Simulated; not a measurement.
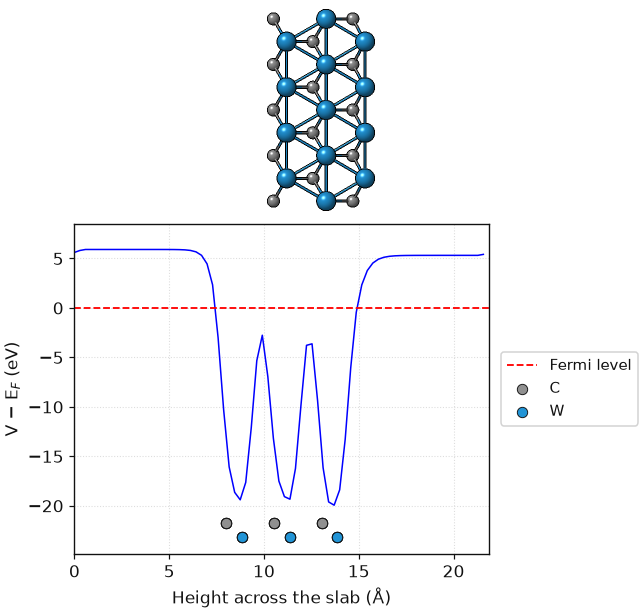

Plane-averaged electrostatic potential energy of an electron across the slab; circles at the bottom mark the heights of the atoms (positions after relaxation). The structure is drawn too.

The material is a (100) slab cut from WC (P-6m2), ended by W above and C below, 24 atoms in the cell.

Computed with an electronic-structure code: DFT PBE+D3(BJ), scalar-relativistic, plane waves, PAW, no spin polarisation, 4×3×1 k mesh.

Question: What is the work function?

Answer: The work function is 5.31 eV at the right face and 5.91 eV at the left.

Question: Do the two faces differ, and what does that say about the slab's dipole?

Answer: The vacuum level is 0.60 eV higher at the left than at the right, so the slab carries a dipole along its normal; the ramp in the vacuum, at or near the edge of the plot, is the dipole correction that keeps each side flat.

Spin-orbit coupling is left out, which matters for W.

Run time: a run of the PBE+D3(BJ) relaxation behind this (24 atoms in its input) took 97 s on 4 threads of Arm Neoverse V1, with a peak memory of 2 GiB. The host was shared, and the program was a development build.
